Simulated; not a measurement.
# Resistivity of Pb from phonon scattering

Lead (Pb, space group Fm3̄m, No. 225), with a = 5.031 Å. Computed with PBE: phonons by linear response on 4 × 4 × 4 wavevectors and couplings interpolated to a 20 × 20 × 20 mesh, at the computed lattice constants.

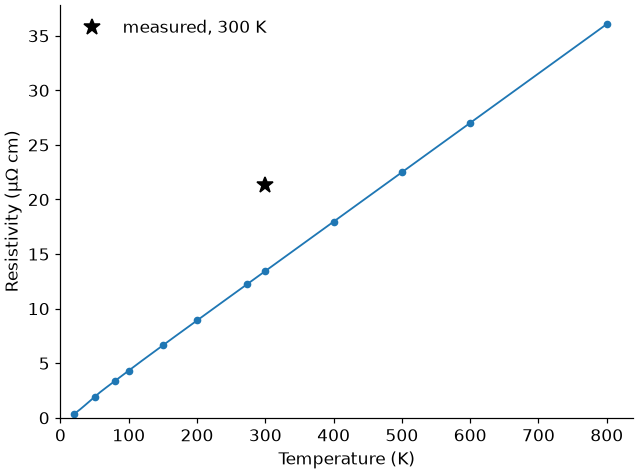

At 300 K scattering by phonons gives 13.4 μΩ cm. The measured resistivity of Pb is 21.3 μΩ cm, so the calculation is 37 % too low. Above room temperature the resistivity rises as T to the power 1.01, in proportion to T, as the number of phonons does. Between the two finest meshes of electron states the value at 300 K still changes by 3 %. Impurities, defects and surfaces, which add to the resistivity of a real sample, are left out.

Spin–orbit coupling is left out; with Pb in the crystal it can change these values noticeably.

The run (DFPT phonons and electron-phonon coupling, PBE, Pb, 1 atom, k-mesh 12×12×12, cutoff 420 eV, q-mesh 4×4×4, dense mesh 20×20×20) took 3.7 min on 4 threads of Arm Neoverse V1, shared host.
